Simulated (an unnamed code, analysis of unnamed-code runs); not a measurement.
# monolayer ScCl3 with V_Sc, part 2 of 3

Question: what does V_Sc cost in monolayer ScCl3, which spin state does it take, and where do its states lie against the vacuum level? Model: a cell of 32 host atoms with 1 Sc taken out, with vacuum above and below.

unnamed code; plane-wave PAW DFT, PBE; supercells relaxed in a periodic cell with vacuum, the primitive cell and the final single points with the Coulomb interaction cut along the normal.

So far. Step 4 (Band edges against the vacuum level): The band edges were searched for over the zone, on the density of this mesh. The valence top lies 8.21 eV and the conduction bottom 4.29 eV below the vacuum level: a gap of 3.92 eV.

## (5) Relaxing the neutral defect

Level of this step: plane-wave PAW DFT, PBE, fully periodic cell with vacuum; relaxation of a defect in a monolayer at fixed charge, a uniform background where charged (unnamed code).

Atoms start from random displacements, so no symmetry is imposed. The relaxation runs in a plain periodic cell, 17 Å high against 33 Å with the cut-off, with 14 Å between the perfect sheet and its image; that is cheaper, but a defect with a dipole feels the field of its images there. The electron count is odd, and the moment is held at 1 μB.

Input file q0_M1.relax/input.yaml:

```yaml
crystal:
  lattice:
    - [12.97238876, 0.0, 0.0]
    - [-6.48619438, 11.23441821, 0.0]
    - [0.0, 0.0, 17.0]
  atoms:
    - { symbol: Sc, position: [0.0, 0.0, 0.50001103] }
    - { symbol: Sc, position: [0.33333333, 0.16666667, 0.49998897] }
    - { symbol: Cl, position: [-0.0173535, 0.14931085, 0.41602545] }
    - { symbol: Cl, position: [0.16666434, 0.5173535, 0.41602545] }
    - { symbol: Cl, position: [0.35068915, 0.33333566, 0.41602545] }
    - { symbol: Cl, position: [0.35068683, 0.51735582, 0.58397455] }
    - { symbol: Cl, position: [0.16666899, 0.14931317, 0.58397455] }
    - { symbol: Cl, position: [-0.01735582, 0.33333101, 0.58397455] }
    - { symbol: Sc, position: [0.0, 0.5, 0.50001103] }
    - { symbol: Sc, position: [0.33333333, 0.66666667, 0.49998897] }
    - { symbol: Cl, position: [-0.0173535, 0.64931085, 0.41602545] }
    - { symbol: Cl, position: [0.16666434, 1.0173535, 0.41602545] }
    - { symbol: Cl, position: [0.35068915, 0.83333566, 0.41602545] }
    - { symbol: Cl, position: [0.35068683, 1.01735582, 0.58397455] }
    - { symbol: Cl, position: [0.16666899, 0.64931317, 0.58397455] }
    - { symbol: Cl, position: [-0.01735582, 0.83333101, 0.58397455] }
    - { symbol: Sc, position: [0.5, 0.0, 0.50001103] }
    - { symbol: Sc, position: [0.83333333, 0.16666667, 0.49998897] }
    - { symbol: Cl, position: [0.4826465, 0.14931085, 0.41602545] }
    - { symbol: Cl, position: [0.66666434, 0.5173535, 0.41602545] }
    - { symbol: Cl, position: [0.85068915, 0.33333566, 0.41602545] }
    - { symbol: Cl, position: [0.85068683, 0.51735582, 0.58397455] }
    - { symbol: Cl, position: [0.66666899, 0.14931317, 0.58397455] }
    - { symbol: Cl, position: [0.48264418, 0.33333101, 0.58397455] }
    - { symbol: Sc, position: [0.83333333, 0.66666667, 0.49998897] }
    - { symbol: Cl, position: [0.4826465, 0.64931085, 0.41602545] }
    - { symbol: Cl, position: [0.66666434, 1.0173535, 0.41602545] }
    - { symbol: Cl, position: [0.85068915, 0.83333566, 0.41602545] }
    - { symbol: Cl, position: [0.85068683, 1.01735582, 0.58397455] }
    - { symbol: Cl, position: [0.66666899, 0.64931317, 0.58397455] }
    - { symbol: Cl, position: [0.48264418, 0.83333101, 0.58397455] }
basis:
  ecutwfc: 420
  xc_grid: 2
hamiltonian:
  xc: pbe
kpoints:
  mp_grid: { grid: [1, 1, 1] }
magnetization:
  spin_polarized: true
  initial_magnetization: 1
  spin_locking: { lock_magnetization: hard }
scf:
  occupations: { method: fixed }
  max_iter: 100
output:
  forces: true
relax:
  f_tol: 0.02
  max_steps: 80
  random_displacement: { amplitude: 0.08, seed: 1296 }
```

Run with:

```console
dft run input.yaml --threads 4 --pin off --max-ram 15073MiB --backend cpu --events-out ev --progress --plain --runs-dir out
```

Numbers of over 12 decimals in the logs are rounded to 6 here.

Output:

```text
[...]
Crystal: 31 atoms, lattice volume = 2477.533 Å³
Basis set: ecut = 420 eV, 48393 PW (Γ), exchange–correlation on 180×180×240 points (8 copies of the dense FFT grid, shifted against one another)
Bands: 154, of which v1, the nominal top of the filled ones, is band 123 counted from 1 (122 counted from 0)
Symmetry: 1 space group operations
k-points: 1
[...]
Starting moments: Σ|m| = 1 μB on 31 of 31 sites
[...]
SCF iter   1: F=—  HF=-40918.574057 eV  |F-HF|=—  |Δ(HF+E_count)|=         —  Δρ=1.14e-2 (↑1.14e-2 ↓1.13e-2)  dr2=1.92e1  dr2_m=9.93e-2  M=1.000 μB ∫|m|=1.036 μB  β_m=0.30  ethr=3.10e-3  ⟨swp⟩=4.0  Hψ=868  notcnv=0  defer=54
[...]
spin=Collinear: Resta preconditioning applied to the charge; magnetization (m = ρ↑ − ρ↓) channel mixes plain (no charge-response kernel on spin).
SCF iter   2: F=—  HF=-40916.095519 eV  |F-HF|=—  |Δ(HF+E_count)|=    2.48e0  Δρ=9.24e-3 (↑7.91e-3 ↓9.24e-3)  dr2=1.46e1  dr2_m=1.25e-1  M=1.000 μB ∫|m|=1.048 μB  β_m=0.32  ethr=3.10e-3  ⟨swp⟩=2.5  Hψ=483  notcnv=0  defer=57
[...]
SCF iter  24: F=-40914.470406 eV  HF=-40914.470406 eV  |F-HF|=4.01e-7  |Δ(HF+E_count)|=   3.18e-7  Δρ=3.30e-6 (↑3.30e-6 ↓2.11e-6)  dr2=6.27e-7  dr2_m=1.07e-7  M=1.000 μB ∫|m|=3.112 μB  ethr=1.14e-9  ⟨swp⟩=3.0  Hψ=665  notcnv=0
SCF 1 converged in 24 iterations: F = -40914.470406 eV  dr2 = 6.27e-7
[...]
relax step   1: F+E_penalty+E_count = -40914.47040552 eV  Δ(F+E_penalty+E_count) = +0.000e0 eV  max|allowed force component| = 9.817e-1 eV/Å  Δτ_max = 0.0000 Å  (24 SCF iters, dr2 threshold 1.00e-5 eV, accepted)
[...]
relax step   2: F+E_penalty+E_count = -40915.19417337 eV  Δ(F+E_penalty+E_count) = -7.238e-1 eV  max|allowed force component| = 3.972e-1 eV/Å  Δτ_max = 0.1932 Å  (10 SCF iters, dr2 threshold 6.02e-5 eV, accepted)
relax step   3: F+E_penalty+E_count = -40915.45529866 eV  Δ(F+E_penalty+E_count) = -2.611e-1 eV  max|allowed force component| = 4.562e-1 eV/Å  Δτ_max = 0.1948 Å  (9 SCF iters, dr2 threshold 9.86e-6 eV, accepted)
relax step   4: F+E_penalty+E_count = -40915.58161391 eV  Δ(F+E_penalty+E_count) = -1.263e-1 eV  max|allowed force component| = 2.427e-1 eV/Å  Δτ_max = 0.1382 Å  (7 SCF iters, dr2 threshold 3.41e-5 eV, accepted)
relax step   5: F+E_penalty+E_count = -40915.60184507 eV  Δ(F+E_penalty+E_count) = -2.023e-2 eV  max|allowed force component| = 4.932e-2 eV/Å  Δτ_max = 0.0956 Å  (7 SCF iters, dr2 threshold 1.67e-5 eV, accepted)
[...]
relax step   6: F+E_penalty+E_count = -40915.60276817 eV  Δ(F+E_penalty+E_count) = -9.231e-4 eV  max|allowed force component| = 1.116e-2 eV/Å  Δτ_max = 0.0196 Å  (8 SCF iters, accepted)
SCF converged after 8 iterations
Stability checked in part: among states of this total moment the steps that led to this state did not find it unstable. No probe was made; neither looks for a lower state of another moment (fixed_total_moment; see scf.lower_state_search)
Magnetization: 1.0000 μB (123.0000 up, 122.0000 down)
Absolute magnetization: 3.2589 μB (∫|ρ↑−ρ↓|, with the PAW one-centre terms)
[...]
Per-site moments (μB) at R_I (Å): [(1.904110713635792e-5, 1.020098), (-0.00956236, 1.005957), (0.000375989, 1.031340), [... 28 left out ...]
Free energy (F): -40915.602768 eV
[...]
Internal energy: -40915.602768 eV  (E = F + TS)
E sigma→0 (E₀):  -40915.602768 eV
Fermi energy:    -4.676915 (↑ -4.676915, ↓ -4.679443) eV
[...]
--- Forces (eV/Å), atoms counted from 1 ---
  atom   1  Sc    -0.01116379     0.00649415     0.00645939
  atom   2  Sc    -0.00052399     0.00352660     0.00729614
  atom   3  Cl     0.00346297    -0.00223330    -0.00245006
  atom   4  Cl     0.00151530     0.00288070    -0.00228089
  atom   5  Cl    -0.00034563    -0.00084095    -0.00039697
  atom   6  Cl    -0.00259204     0.00082816    -0.00020596
  atom   7  Cl     0.00065605    -0.00259151    -0.00390972
  atom   8  Cl     0.00023943     0.00296112    -0.00335343
  atom   9  Sc     0.00074931    -0.00612172     0.01088836
  atom  10  Sc     0.00092238    -0.00243088     0.00321375
  atom  11  Cl    -0.00176048     0.00032529    -0.00248314
  atom  12  Cl    -0.00182139    -0.00406378    -0.00400617
  atom  13  Cl    -0.00091927    -0.00009227    -0.00025675
  atom  14  Cl    -0.00451283    -0.00055911    -0.00195489
  atom  15  Cl     0.00123781     0.00465816    -0.00344342
  atom  16  Cl     0.00338508    -0.00159859    -0.00199581
  atom  17  Sc     0.00544693     0.00404636     0.00821051
  atom  18  Sc     0.00168404    -0.00065480     0.00907785
  atom  19  Cl    -0.00277811    -0.00344964    -0.00205329
  atom  20  Cl     0.00138936     0.00078954    -0.00157153
  atom  21  Cl     0.00216812     0.00306407    -0.00303641
  atom  22  Cl    -0.00273193    -0.00045746    -0.00399224
  atom  23  Cl    -0.00483214    -0.00037530    -0.00214525
  atom  24  Cl     0.00336976     0.00027903     0.00052225
  atom  25  Sc     0.00007826    -0.00270693     0.00566936
  atom  26  Cl    -0.00074511    -0.00074316     0.00084291
  atom  27  Cl    -0.00352330     0.00018783    -0.00213886
  atom  28  Cl     0.00606548     0.00279076    -0.00315988
  atom  29  Cl     0.00210012    -0.00488846    -0.00377213
  atom  30  Cl     0.00110069     0.00205206    -0.00058423
  atom  31  Cl     0.00267812    -0.00107842    -0.00301799
  max |Σ_I F_I| component: 2.85e-5 eV/Å
--- Relaxed structure (6 steps of the walk, 6 accepted, 0 SCFs on fresh bases) ---
  F+E_penalty+E_count = -40915.60276817 eV   max|allowed force component| = 1.116e-2 eV/Å
  atoms:
    - { symbol: Sc, position: [-0.000932, 0.002720, 0.499990] }
    - { symbol: Sc, position: [0.325413, 0.149815, 0.499794] }
    - { symbol: Cl, position: [-0.014147, 0.154385, 0.416438] }
    - { symbol: Cl, position: [0.162777, 0.521490, 0.413455] }
    - { symbol: Cl, position: [0.362512, 0.330702, 0.431702] }
    - { symbol: Cl, position: [0.362117, 0.531939, 0.566623] }
    - { symbol: Cl, position: [0.163927, 0.143043, 0.585665] }
    - { symbol: Cl, position: [-0.014699, 0.332946, 0.583144] }
    - { symbol: Sc, position: [-0.001467, 0.497685, 0.499482] }
    - { symbol: Sc, position: [0.324950, 0.675990, 0.498981] }
    - { symbol: Cl, position: [-0.013275, 0.648556, 0.412128] }
    - { symbol: Cl, position: [0.161205, 1.013940, 0.412273] }
    - { symbol: Cl, position: [0.353381, 0.840330, 0.411525] }
    - { symbol: Cl, position: [0.353613, 1.013903, 0.587360] }
    - { symbol: Cl, position: [0.161370, 0.647856, 0.587117] }
    - { symbol: Cl, position: [-0.013442, 0.840211, 0.587857] }
    - { symbol: Sc, position: [0.504124, 0.002228, 0.499455] }
    - { symbol: Sc, position: [0.834047, 0.167701, 0.499689] }
    - { symbol: Cl, position: [0.480510, 0.143462, 0.414142] }
    - { symbol: Cl, position: [0.670069, 0.532491, 0.431836] }
    - { symbol: Cl, position: [0.846682, 0.332495, 0.416328] }
    - { symbol: Cl, position: [0.858482, 0.521994, 0.585655] }
    - { symbol: Cl, position: [0.668816, 0.153395, 0.583304] }
    - { symbol: Cl, position: [0.468688, 0.330535, 0.568240] }
    - { symbol: Sc, position: [0.850807, 0.676367, 0.500015] }
    - { symbol: Cl, position: [0.468414, 0.638964, 0.430321] }
    - { symbol: Cl, position: [0.669270, 1.015718, 0.416213] }
    - { symbol: Cl, position: [0.857517, 0.838104, 0.414587] }
    - { symbol: Cl, position: [0.848153, 1.016946, 0.583654] }
    - { symbol: Cl, position: [0.669752, 0.638661, 0.568199] }
    - { symbol: Cl, position: [0.479627, 0.837191, 0.584948] }
```

It took 94 s on 4 threads of Arm Neoverse V2, shared host; peak memory 2.6 GiB; 6.2 min of CPU time.

In the next tables energies count from the displaced start, and moves from the positions in the input.

Relaxation path:

| step | energy less that of the first step (eV) | largest force component (eV/Å) |
| --- | --- | --- |
| 1 | 0.0000 | 0.9817 |
| 2 | -0.7238 | 0.3972 |
| 3 | -0.9849 | 0.4562 |
| 4 | -1.1112 | 0.2427 |
| 5 | -1.1314 | 0.0493 |
| 6 | -1.1324 | 0.0112 |

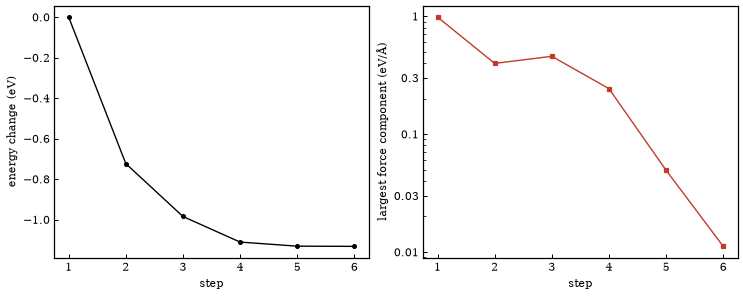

Energy and largest force along the relaxation.

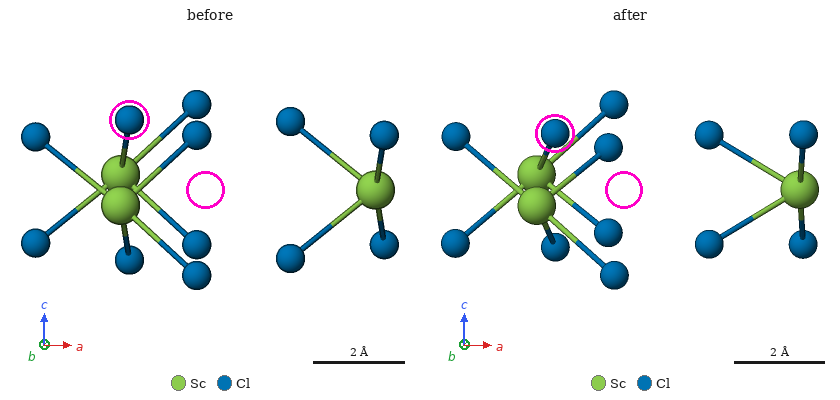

Before and after: the atoms that start within 5 Å of the centre. Cl6, which moves most, is ringed if it is among them. A ring with no atom in it marks the empty centre.

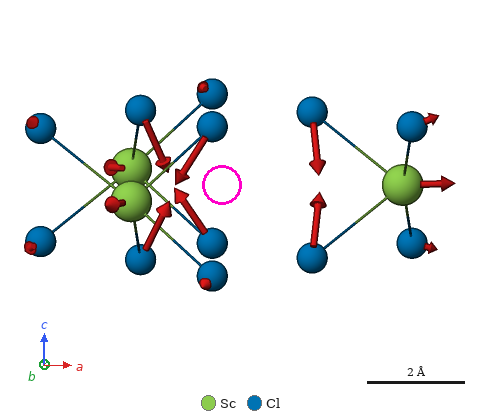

Displacements in the relaxation from the typed sites near the centre, exaggerated, the mean shift taken out; the longest in the cell stands for 0.33 Å. A ring marks the centre wherever it is empty.

The atoms that moved most (Å, from the sites as typed, ahead of the random displacement, the mean shift of all atoms taken out):

| atom | dx | dy | dz | length |
| --- | --- | --- | --- | --- |
| Cl6 | 0.053 | 0.155 | -0.290 | 0.333 |
| Cl5 | 0.169 | -0.039 | 0.272 | 0.323 |
| Cl20 | -0.055 | 0.161 | 0.274 | 0.323 |
| Cl30 | 0.108 | -0.129 | -0.263 | 0.312 |
| Cl24 | -0.164 | -0.041 | -0.262 | 0.312 |
| Cl26 | -0.119 | -0.125 | 0.248 | 0.302 |
| Sc2 | 0.006 | -0.198 | 0.002 | 0.199 |
| Sc10 | -0.170 | 0.096 | -0.012 | 0.196 |

The relaxed structure:

```xyz
31
Lattice="12.9724 0.0000 0.0000 -6.4862 11.2344 0.0000 0.0000 0.0000 17.0000" Properties=species:S:1:pos:R:3
Sc   -0.0297    0.0306    8.4998
Sc    3.2497    1.6831    8.4965
Cl   -1.1849    1.7344    7.0795
Cl   -1.2709    5.8586    7.0287
Cl    2.5577    3.7152    7.3389
Cl    1.2473    5.9760    9.6326
Cl    1.1987    1.6070    9.9563
Cl   -2.3502    3.7405    9.9134
Sc   -3.2471    5.5912    8.4912
Sc   -0.1692    7.5944    8.4827
Cl   -4.3789    7.2862    7.0062
Cl   -4.4854   11.3910    7.0086
Cl   -0.8663    9.4406    6.9959
Cl   -1.9892   11.3906    9.9851
Cl   -2.1088    7.2783    9.9810
Cl   -5.6241    9.4393    9.9936
Sc    6.5252    0.0250    8.4907
Sc    9.7318    1.8840    8.4947
Cl    5.3028    1.6117    7.0404
Cl    5.2386    5.9822    7.3412
Cl    8.8269    3.7354    7.0776
Cl    7.7508    5.8643    9.9561
Cl    7.6812    1.7233    9.9162
Cl    3.9361    3.7134    9.6601
Sc    6.6499    7.5986    8.5003
Cl    1.9320    7.1784    7.3154
Cl    2.0939   11.4110    7.0756
Cl    5.6879    9.4156    7.0480
Cl    4.4065   11.4248    9.9221
Cl    4.5458    7.1750    9.6594
Cl    0.7917    9.4054    9.9441
```

Neighbours of the ideal centre at the end:

| atom | distance (Å) |
| --- | --- |
| Cl6 | 2.323 |
| Cl5 | 2.331 |
| Cl24 | 2.335 |
| Cl20 | 2.336 |
| Cl30 | 2.338 |
| Cl26 | 2.358 |
| Sc2 | 3.934 |
| Sc25 | 3.941 |
| Sc10 | 3.944 |

Among the atoms that came to bonding distance: Cl30–Cl20 2.70 Å (from 3.33).

With the common shift of the atoms taken out, the largest displacement is 0.33 Å, and the sheet with its defect is 0.14 Å thicker than the perfect one.

(Part 2 of 3 ends here.)

[Logs are printed without paths, hosts, clocks, repeated set-up lines and the standing remarks that a program may print on its own settings, such as how far it seeks lower states.]

[Hosts, paths, dates, database ids (printed as entryN), source tags and the programs' standing remarks are cut or masked in the printed files.]

[Maps of the electrostatic potential energy from the unnamed code leave out the sawtooth potential of an applied field or a dipole correction, so their vacuum need not be flat.]
